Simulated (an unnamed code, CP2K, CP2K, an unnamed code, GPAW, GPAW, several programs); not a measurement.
**What cheap methods get right for Li3ClO**

Li3ClO is computed with 6 methods, from the cheapest up to r2SCAN.

Method: no spin polarisation, static lattice; gaps from single points on the cell relaxed beforehand with r²SCAN, in CP2K, the unnamed code, GPAW (versions at each run).

**1. Starting point**

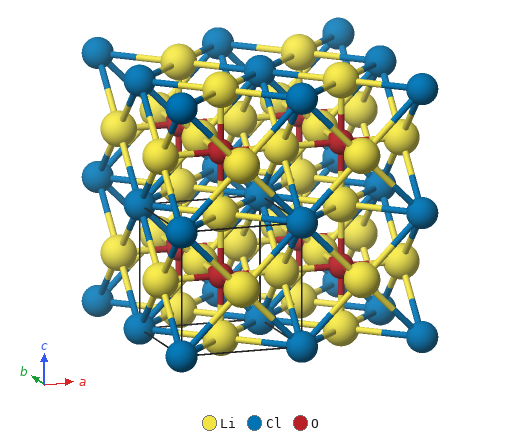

The starting structure, seen slightly off an axis (lithium yellow, chlorine blue, oxygen red). 2×2×2 cells are drawn. Atoms on the faces are drawn again on the opposite ones.

As a file:

```
CELL_PARAMETERS angstrom
3.84896 0.00000 0.00000
0.00000 3.84896 0.00000
0.00000 0.00000 3.84896
ATOMIC_POSITIONS crystal
Li 0.00000 0.50000 0.50000
Li 0.50000 0.00000 0.50000
Li 0.50000 0.50000 0.00000
Cl 0.00000 0.00000 0.00000
O 0.50000 0.50000 0.50000
```

The structure type (database structure) is imposed and need not be the compound's stable one.

**2. PBE/DZVP (small basis, CP2K 2026.2)**

A small atomic basis brings errors of its own in gap and pressure, and the grid adds noise to the pressure.

Contents of run.inp:

```
&GLOBAL
 PROJECT run
 RUN_TYPE ENERGY_FORCE
 PRINT_LEVEL LOW
&END GLOBAL
&FORCE_EVAL
 METHOD QS
 STRESS_TENSOR ANALYTICAL
 &DFT
  BASIS_SET_FILE_NAME BASIS_MOLOPT
  POTENTIAL_FILE_NAME GTH_POTENTIALS
  &QS
   EXTRAPOLATION USE_GUESS
  &END QS
  &MGRID
   CUTOFF 500
   REL_CUTOFF 50
  &END MGRID
  &XC
   &XC_FUNCTIONAL PBE
   &END XC_FUNCTIONAL
  &END XC
  &KPOINTS
   SCHEME MONKHORST-PACK 5 5 5
   SYMMETRY F
   FULL_GRID F
  &END KPOINTS
  &SCF
   ADDED_MOS 11
   EPS_SCF 1e-6
   MAX_SCF 80
   &DIAGONALIZATION
   &END DIAGONALIZATION
   &MIXING
    METHOD BROYDEN_MIXING
    ALPHA 0.3
   &END MIXING
   &SMEAR
    METHOD FERMI_DIRAC
    ELECTRONIC_TEMPERATURE [K] 232
   &END SMEAR
   &PRINT
    &ITERATION_INFO
    &END ITERATION_INFO
   &END PRINT
  &END SCF
  &PRINT
   &BAND_STRUCTURE
    FILE_NAME bands.bs
    ADDED_MOS 6
    &KPOINT_SET
     UNITS B_VECTOR
     SPECIAL_POINT 0.00000000 0.00000000 0.00000000
     NPOINTS 0
    &END KPOINT_SET
    &KPOINT_SET
     UNITS B_VECTOR
     SPECIAL_POINT 0.00000000 0.50000000 0.00000000
     NPOINTS 0
    &END KPOINT_SET
    &KPOINT_SET
     UNITS B_VECTOR
     SPECIAL_POINT 0.50000000 0.50000000 0.00000000
     NPOINTS 0
    &END KPOINT_SET
    &KPOINT_SET
     UNITS B_VECTOR
     SPECIAL_POINT 0.50000000 0.50000000 0.50000000
     NPOINTS 0
    &END KPOINT_SET
    &KPOINT_SET
     UNITS B_VECTOR
     SPECIAL_POINT 0.00000000 0.50000000 0.50000000
     NPOINTS 0
    &END KPOINT_SET
    &KPOINT_SET
     UNITS B_VECTOR
     SPECIAL_POINT 0.25000000 0.00000000 0.00000000
     NPOINTS 0
    &END KPOINT_SET
    &KPOINT_SET
     UNITS B_VECTOR
     SPECIAL_POINT 0.00000000 0.25000000 0.00000000
     NPOINTS 0
    &END KPOINT_SET
    &KPOINT_SET
     UNITS B_VECTOR
     SPECIAL_POINT 0.00000000 0.00000000 0.25000000
     NPOINTS 0
    &END KPOINT_SET
    &KPOINT_SET
     UNITS B_VECTOR
     SPECIAL_POINT 0.25000000 0.25000000 0.00000000
     NPOINTS 0
    &END KPOINT_SET
    &KPOINT_SET
     UNITS B_VECTOR
     SPECIAL_POINT 0.25000000 0.00000000 0.25000000
     NPOINTS 0
    &END KPOINT_SET
    &KPOINT_SET
     UNITS B_VECTOR
     SPECIAL_POINT 0.00000000 0.25000000 0.25000000
     NPOINTS 0
    &END KPOINT_SET
    &KPOINT_SET
     UNITS B_VECTOR
     SPECIAL_POINT 0.25000000 0.25000000 0.25000000
     NPOINTS 0
    &END KPOINT_SET
   &END BAND_STRUCTURE
  &END PRINT
 &END DFT
 &SUBSYS
  &CELL
   A 3.84896028 0.00000000 0.00000000
   B 0.00000000 3.84896028 0.00000000
   C -0.00000000 0.00000000 3.84896028
  &END CELL
  &COORD
   SCALED
   Li -0.00000000 0.50000000 0.50000000
   Li 0.50000000 0.00000000 0.50000000
   Li 0.50000000 0.50000000 -0.00000000
   Cl 0.00000000 -0.00000000 0.00000000
   O 0.50000000 0.50000000 0.50000000
  &END COORD
  &KIND Li
   BASIS_SET DZVP-MOLOPT-SR-GTH
   POTENTIAL GTH-PBE
  &END KIND
  &KIND Cl
   BASIS_SET DZVP-MOLOPT-SR-GTH
   POTENTIAL GTH-PBE
  &END KIND
  &KIND O
   BASIS_SET DZVP-MOLOPT-SR-GTH
   POTENTIAL GTH-PBE
  &END KIND
 &END SUBSYS
 &PRINT
  &STRESS_TENSOR
  &END STRESS_TENSOR
  &FORCES
  &END FORCES
 &END PRINT
&END FORCE_EVAL
```

The run is started by

```sh
$ cp2k.psmp -i run.inp
```

Standard output (excerpt; [...] marks lines left out):

```text
[...]
 CP2K| version string:                                       CP2K version 2026.2
[...]
                             - Atoms:                                          5
[...]
                             - Spherical basis functions:                     44
[...]
 Number of electrons:                                                         22
[...]
     1 NoMix/Diag. 0.30E+00     0.73327185       -53.9541433468 -5.40E+01
[...]
    13 Broy./Diag. 0.30E+00     0.00000012       -53.6767492596 -6.19E-07
  *** SCF run converged in    13 steps ***
[...]
  Overlap energy of the core charge distribution:               0.00000000000026
  Self energy of the core charge distribution:                -94.28137332110157
  Core Hamiltonian energy:                                     20.84765278478728
  Hartree energy:                                              31.92906693780884
  Exchange-correlation energy:                                -12.17209566109223
  Electronic entropic energy:                                  -0.00000000000000
  Fermi energy:                                                 0.18897905112093
  Total energy:                                               -53.67674925959741
  Total energy (extrapolated to T->0):                        -53.67674925959741
[...]
 ENERGY| Total FORCE_EVAL ( QS ) energy [hartree]            -53.676748710169718
 FORCES| Atomic forces [hartree/bohr]
 FORCES|   Atom     x               y               z               |f|
 FORCES|      1  4.99329741E-11 -1.46243200E-11 -1.46480492E-11   5.40531034E-11
 FORCES|      2 -1.46971845E-11  4.99139855E-11 -1.46473618E-11   5.40551421E-11
 FORCES|      3 -1.46754901E-11 -1.46394908E-11  4.98572793E-11   5.39947498E-11
 FORCES|      4  3.74122864E-12  3.50135589E-12  3.62657212E-12   6.27760385E-12
 FORCES|      5 -4.52554673E-10 -4.52408770E-10 -4.52441205E-10   7.83697947E-10
 FORCES| Sum    -4.28253145E-10 -4.28257240E-10 -4.28252765E-10
 FORCES| Total atomic force                                       7.41758350E-10
 STRESS| Analytical stress tensor [bar]
 STRESS|                        x                   y                   z
 STRESS|      x        2.43950319989E+04   1.06977588409E-04   1.06976515047E-04
 STRESS|      y        1.06977588409E-04   2.43949306196E+04   1.06977808703E-04
 STRESS|      z        1.06976515047E-04   1.06977808703E-04   2.43950320008E+04
 STRESS| 1/3 Trace                                             2.43949982064E+04
 STRESS| Determinant                                           1.45178522276E+13
[...]
```

Gap 5.01 eV; pressure 2.4 GPa.

Further single points at scaled volumes (the reference cell, shape and fractional coordinates held; logs not shown):

```tsv
volume (Å³/atom)	energy (meV/atom, from the lowest)
10.04	63.3
10.72	22.4
11.40	3.1
12.09	0.0
12.77	9.1
```

A third-order Birch-Murnaghan fit gives V₀ = 11.89 Å³ an atom and B₀ = 53 GPa, with shape and fractional coordinates held.

**3. PBE/SZV (small basis, CP2K 2026.2)**

Contents of run.inp:

```
&GLOBAL
 PROJECT run
 RUN_TYPE ENERGY_FORCE
 PRINT_LEVEL LOW
&END GLOBAL
&FORCE_EVAL
 METHOD QS
 STRESS_TENSOR ANALYTICAL
 &DFT
  BASIS_SET_FILE_NAME BASIS_MOLOPT
  POTENTIAL_FILE_NAME GTH_POTENTIALS
  &QS
   EXTRAPOLATION USE_GUESS
  &END QS
  &MGRID
   CUTOFF 500
   REL_CUTOFF 50
  &END MGRID
  &XC
   &XC_FUNCTIONAL PBE
   &END XC_FUNCTIONAL
  &END XC
  &KPOINTS
   SCHEME MONKHORST-PACK 5 5 5
   SYMMETRY F
   FULL_GRID F
  &END KPOINTS
  &SCF
   ADDED_MOS 11
   EPS_SCF 1e-6
   MAX_SCF 80
   &DIAGONALIZATION
   &END DIAGONALIZATION
   &MIXING
    METHOD BROYDEN_MIXING
    ALPHA 0.3
   &END MIXING
   &SMEAR
    METHOD FERMI_DIRAC
    ELECTRONIC_TEMPERATURE [K] 232
   &END SMEAR
   &PRINT
    &ITERATION_INFO
    &END ITERATION_INFO
   &END PRINT
  &END SCF
  &PRINT
   &BAND_STRUCTURE
    FILE_NAME bands.bs
    ADDED_MOS 6
    &KPOINT_SET
     UNITS B_VECTOR
     SPECIAL_POINT 0.00000000 0.00000000 0.00000000
     NPOINTS 0
    &END KPOINT_SET
    &KPOINT_SET
     UNITS B_VECTOR
     SPECIAL_POINT 0.00000000 0.50000000 0.00000000
     NPOINTS 0
    &END KPOINT_SET
    &KPOINT_SET
     UNITS B_VECTOR
     SPECIAL_POINT 0.50000000 0.50000000 0.00000000
     NPOINTS 0
    &END KPOINT_SET
    &KPOINT_SET
     UNITS B_VECTOR
     SPECIAL_POINT 0.50000000 0.50000000 0.50000000
     NPOINTS 0
    &END KPOINT_SET
    &KPOINT_SET
     UNITS B_VECTOR
     SPECIAL_POINT 0.00000000 0.50000000 0.50000000
     NPOINTS 0
    &END KPOINT_SET
    &KPOINT_SET
     UNITS B_VECTOR
     SPECIAL_POINT 0.25000000 0.00000000 0.00000000
     NPOINTS 0
    &END KPOINT_SET
    &KPOINT_SET
     UNITS B_VECTOR
     SPECIAL_POINT 0.00000000 0.25000000 0.00000000
     NPOINTS 0
    &END KPOINT_SET
    &KPOINT_SET
     UNITS B_VECTOR
     SPECIAL_POINT 0.00000000 0.00000000 0.25000000
     NPOINTS 0
    &END KPOINT_SET
    &KPOINT_SET
     UNITS B_VECTOR
     SPECIAL_POINT 0.25000000 0.25000000 0.00000000
     NPOINTS 0
    &END KPOINT_SET
    &KPOINT_SET
     UNITS B_VECTOR
     SPECIAL_POINT 0.25000000 0.00000000 0.25000000
     NPOINTS 0
    &END KPOINT_SET
    &KPOINT_SET
     UNITS B_VECTOR
     SPECIAL_POINT 0.00000000 0.25000000 0.25000000
     NPOINTS 0
    &END KPOINT_SET
    &KPOINT_SET
     UNITS B_VECTOR
     SPECIAL_POINT 0.25000000 0.25000000 0.25000000
     NPOINTS 0
    &END KPOINT_SET
   &END BAND_STRUCTURE
  &END PRINT
 &END DFT
 &SUBSYS
  &CELL
   A 3.84896028 0.00000000 0.00000000
   B 0.00000000 3.84896028 0.00000000
   C -0.00000000 0.00000000 3.84896028
  &END CELL
  &COORD
   SCALED
   Li -0.00000000 0.50000000 0.50000000
   Li 0.50000000 0.00000000 0.50000000
   Li 0.50000000 0.50000000 -0.00000000
   Cl 0.00000000 -0.00000000 0.00000000
   O 0.50000000 0.50000000 0.50000000
  &END COORD
  &KIND Li
   BASIS_SET SZV-MOLOPT-SR-GTH
   POTENTIAL GTH-PBE
  &END KIND
  &KIND Cl
   BASIS_SET SZV-MOLOPT-SR-GTH
   POTENTIAL GTH-PBE
  &END KIND
  &KIND O
   BASIS_SET SZV-MOLOPT-SR-GTH
   POTENTIAL GTH-PBE
  &END KIND
 &END SUBSYS
 &PRINT
  &STRESS_TENSOR
  &END STRESS_TENSOR
  &FORCES
  &END FORCES
 &END PRINT
&END FORCE_EVAL
```

The run is started by

```sh
$ cp2k.psmp -i run.inp
```

Standard output (excerpt; [...] marks lines left out):

```text
[...]
 CP2K| version string:                                       CP2K version 2026.2
[...]
                             - Atoms:                                          5
[...]
                             - Spherical basis functions:                     14
[...]
 Number of electrons:                                                         22
[...]
     1 NoMix/Diag. 0.30E+00     0.78399213       -53.9103222962 -5.39E+01
[...]
    12 Broy./Diag. 0.30E+00     0.00000057       -53.4669441105 -2.47E-05
  *** SCF run converged in    12 steps ***
[...]
  Overlap energy of the core charge distribution:               0.00000000000026
  Self energy of the core charge distribution:                -94.28137332110157
  Core Hamiltonian energy:                                     22.68088739141782
  Hartree energy:                                              30.59393439799360
  Exchange-correlation energy:                                -12.46039257877730
  Electronic entropic energy:                                  -0.00000000000000
  Fermi energy:                                                 0.26187875770825
  Total energy:                                               -53.46694411046720
  Total energy (extrapolated to T->0):                        -53.46694411046720
[...]
 ENERGY| Total FORCE_EVAL ( QS ) energy [hartree]            -53.466943700046855
 FORCES| Atomic forces [hartree/bohr]
 FORCES|   Atom     x               y               z               |f|
 FORCES|      1  2.61674649E-10 -1.45553003E-10 -1.45516971E-10   3.32918139E-10
 FORCES|      2 -1.45528623E-10  2.61722834E-10 -1.45565820E-10   3.32966709E-10
 FORCES|      3 -1.45528447E-10 -1.45553500E-10  2.61698403E-10   3.32942044E-10
 FORCES|      4  4.37818335E-11  4.36811516E-11  4.37340147E-11   7.57466566E-11
 FORCES|      5 -8.17453780E-10 -8.17350472E-10 -8.17406586E-10   1.41578459E-09
 FORCES| Sum    -8.03054368E-10 -8.03052990E-10 -8.03056958E-10
 FORCES| Total atomic force                                       1.39093167E-09
[...]
```

Gap 3.96 eV; pressure 9.9 GPa.

Further single points at scaled volumes (the reference cell, shape and fractional coordinates held; logs not shown):

```tsv
volume (Å³/atom)	energy (meV/atom, from the lowest)
10.04	186.0
10.72	103.2
11.40	49.0
12.09	16.3
12.77	0.0
```

The lowest point lies at the end of the range, so no fit is made.

**4. coarse PBE (low cutoff and mesh, the unnamed code)**

Contents of input.yaml:

```yaml
crystal:
  lattice:
    - [3.8489602845, 0.0, 0.0]
    - [0.0, 3.8489602845, 0.0]
    - [0.0, 0.0, 3.8489602845]
  atoms:
    - { symbol: Li, position: [0.0, 0.5, 0.5] }
    - { symbol: Li, position: [0.5, 0.0, 0.5] }
    - { symbol: Li, position: [0.5, 0.5, 0.0] }
    - { symbol: Cl, position: [0.0, 0.0, 0.0] }
    - { symbol: O, position: [0.5, 0.5, 0.5] }
kpoints:
  mp_grid: { grid: [4, 4, 4] }
  band_path:
    path:
      - [0.0, 0.0, 0.0]
      - [0.0, 0.5, 0.0]
      - [0.5, 0.5, 0.0]
      - [0.5, 0.5, 0.5]
      - [0.0, 0.5, 0.5]
    npoints: 1
hamiltonian:
  xc: pbe
scf:
  occupations: { method: fermi_dirac, width: 0.02 }
  n_extra_bands: 5
output:
  forces: true
  stress: true
  eigenvalues: true
basis:
  ecutwfc: 260
```

The run is started by

```sh
$ dft run input.yaml --threads 2 --pin off --max-ram 3686MiB --backend cpu --events-out ev --progress --plain --runs-dir out
```

Standard output:

```text
Warning: basis.ecutwfc = 260 eV is below the records' recommended 420 eV, and the density's cutoff is lower with it unless basis.ecutrho_ratio is high enough to keep the records' density cutoff: compare with a run at a higher cutoff
Warning: RAYON_NUM_THREADS=2 ignored (pool sized by the plan → 2); use --threads N
scf.n_extra_bands = 5 over 11 filled bands (N_el = 22.0): the run solves 16 bands
Engine: dft, aarch64-unknown-linux-gnu
Pseudopotentials: kind: paw
Pseudopotential: Li, paw, valence charge 3, recommended cutoff 420 eV (normal), Li.paw
Pseudopotential: Cl, paw, valence charge 7, recommended cutoff 420 eV (normal), Cl.paw
Pseudopotential: O, paw, valence charge 6, recommended cutoff 420 eV (normal), O.paw
Functional definition: PBE
  parameter kappa = 0.804
  parameter beta = 0.06672455060314922
  exchange = pbe_x(kappa = kappa, mu = beta*pi^2/3)
  correlation = pbe_c(beta = beta)
Crystal: 5 atoms, lattice volume = 57.020 Å³
Basis set: ecut = 260 eV, 515 PW (Γ), exchange–correlation on 48×48×48 points (8 copies of the dense FFT grid, shifted against one another)
Bands: 16, of which v1, the nominal top of the filled ones, is band 11 counted from 1 (10 counted from 0)
Symmetry: 48 space group operations
Space group: Pm-3m (ITA 221), of the structure as read, at distance tolerance 3.8e-5 Å
k-points: 10 of 64
Non-local potential: Li, projectors of the file, l = 0: 3, l = 1: 2, l = 2: 1
Non-local potential: Cl, projectors of the file, l = 0: 2, l = 1: 2, l = 2: 2
Non-local potential: O, projectors of the file, l = 0: 2, l = 1: 2, l = 2: 1
PAW form: soft (Blöchl's): semilocal exchange-correlation on the pseudo side does not see the compensation charge
PAW one-centre angular grid: Li, 110 points (default); XC on 64 Gauss nodes
PAW one-centre angular grid: Cl, 110 points (default); XC on 64 Gauss nodes
PAW one-centre angular grid: O, 110 points (default); XC on 64 Gauss nodes
Initial density: superposition of atomic densities (neutral atoms: chi_scale 0, normalization atom), corrected by the library's trained network
Initial wavefunctions: pseudopotential atomic-orbital guess
Functional: x = pbe(κ = 0.804, μ = 0.2195149727645171), c = pbe(β = 0.06672455060314922)
SCF iter   1: F=—  HF=-2266.135271 eV  |F-HF|=—  |Δ(HF+E_count)|=         —  Δρ=2.76e-2  dr2=1.60e-1  ethr=1.77e-3  ⟨swp⟩=6.3  Hψ=765  notcnv=0
preconditioner: auto → Resta (q_TF=auto, 2.328 Å⁻¹)  ε∞=3.3  [insulator: Δε(μ)=4.678 eV  Ē_g=13.110 eV  σ=0.020 eV  W_gap=1.00  n_scr=18 (ndim 8)  ℏωp=19.7 eV  f_vac=0.000  D(μ)=0.00/eV (n_scr^D=0)  ε∞_Penn≈3.3]
SCF iter   2: F=—  HF=-2266.109535 eV  |F-HF|=—  |Δ(HF+E_count)|=   2.57e-2  Δρ=9.78e-3  dr2=2.85e-2  ethr=7.26e-4  ⟨swp⟩=2.0  Hψ=357  notcnv=0  defer=7
SCF iter   3: F=—  HF=-2266.109556 eV  |F-HF|=—  |Δ(HF+E_count)|=   2.12e-5  Δρ=5.52e-3  dr2=3.37e-3  ethr=1.30e-4  ⟨swp⟩=2.0  Hψ=212  notcnv=0  defer=9
SCF iter   4: F=—  HF=-2266.111962 eV  |F-HF|=—  |Δ(HF+E_count)|=   2.41e-3  Δρ=3.03e-4  dr2=1.14e-5  ethr=1.53e-5  ⟨swp⟩=2.0  Hψ=242  notcnv=0  defer=9
SCF iter   5: F=—  HF=-2266.111875 eV  |F-HF|=—  |Δ(HF+E_count)|=   8.75e-5  Δρ=4.30e-5  dr2=4.53e-7  ethr=5.20e-8  ⟨swp⟩=2.0  Hψ=261  notcnv=0  defer=9
SCF iter   6: F=-2266.111875 eV  HF=-2266.111875 eV  |F-HF|=2.05e-8  |Δ(HF+E_count)|=   4.92e-7  Δρ=9.05e-6  dr2=5.10e-8  ethr=4.55e-10  ⟨swp⟩=7.3  Hψ=719  notcnv=0
SCF 1 converged in 6 iterations: F = -2266.111875 eV  dr2 = 5.10e-8
NSCF: frozen V_eff on 5 k-points
SCF converged after 6 iterations
Free energy (F): -2266.111875 eV
Harris-Foulkes:  -2266.111875 eV  (|F-HF|=2.05e-8)
Internal energy: -2266.111875 eV  (E = F + TS)
E sigma→0 (E₀):  -2266.111875 eV
Fermi energy:    5.834044 eV
--- Per-component energies (eV) ---
  E_band       = -269.343104
  E_kinetic    = 413.214934
  E_local      = -915.365495  (includes V_loc(G=0)·N_el)
  E_nonlocal   = -28.378134
  E_hartree    = 297.536308
  E_xc         = -218.287391
  E_vxc        = -264.463134  (∫ρ·V_xc dr)
  E_paw        = -878.888361  (= ΣΔE_a)
  E_vpaw       = -69.438040  (= ΣTr[D̂ρ^β])
  E_aug_tail   = 0.013892  (compensation charges beyond the density's cutoff)
  E_ewald      = -935.957627
  E_smearing   = -0.000000  (= −TS)
  E_closure    = -0.000000  (closes the sum)
  Σ components = -2266.111875   (vs F -2266.111875, Δ=0.00e0)
--- Forces (eV/Å), atoms counted from 1 ---
  atom   1  Li     0.00000000    -0.00000000     0.00000000
  atom   2  Li     0.00000000    -0.00000000     0.00000000
  atom   3  Li     0.00000000     0.00000000    -0.00000000
  atom   4  Cl    -0.00000000     0.00000000     0.00000000
  atom   5  O      0.00000000     0.00000000     0.00000000
  max |Σ_I F_I| component: 2.31e-29 eV/Å
--- Stress (GPa, compression-positive) ---
        1.013296       0.000000       0.000000
        0.000000       1.013296       0.000000
        0.000000       0.000000       1.013296
  P = ⅓ Tr σ = 1.0133 GPa (10.133 kbar)
--- Band table (eV; the first three rows and the last of 10) ---
  k-point 0: bands = ["-40.1234", "-40.0419", "-40.0419", "-11.9895", "-11.0047", "0.2990", "0.2990", "0.2990", "2.9198", "2.9198", "2.9198", "8.3948", "10.4260", "10.4260", "15.4808", "15.4808"]
  k-point 1: bands = ["-40.1157", "-40.0555", "-40.0481", "-11.9074", "-11.1101", "0.0322", "0.5625", "0.5625", "2.5520", "2.6082", "2.6082", "9.2417", "10.1399", "11.7504", "13.2423", "13.2423"]
  k-point 2: bands = ["-40.0974", "-40.0739", "-40.0511", "-11.7958", "-11.2383", "-0.2618", "0.9374", "0.9374", "2.2397", "2.2397", "2.3360", "9.8931", "10.0561", "12.4318", "12.4318", "12.8772"]
  k-point 9: bands = ["-40.0724", "-40.0724", "-40.0724", "-11.9404", "-10.9471", "-0.3313", "-0.3313", "-0.3313", "2.6217", "2.6217", "2.6217", "12.3032", "12.3032", "12.3032", "12.3550", "12.3550"]
```

Run time: 0.4 s. Hardware: 2 threads of Arm Neoverse V2, shared host; peak memory 0.25 GiB.

Gap 4.93 eV; pressure 1.0 GPa.

Further single points at scaled volumes (the reference cell, shape and fractional coordinates held; logs not shown):

```tsv
volume (Å³/atom)	energy (meV/atom, from the lowest)
10.49	22.8
10.95	6.1
11.40	1.5
11.86	0.0
12.32	4.6
12.77	16.2
```

A third-order Birch-Murnaghan fit gives V₀ = 11.65 Å³ an atom and B₀ = 56 GPa, with shape and fractional coordinates held.

[end of part 1 of 2]
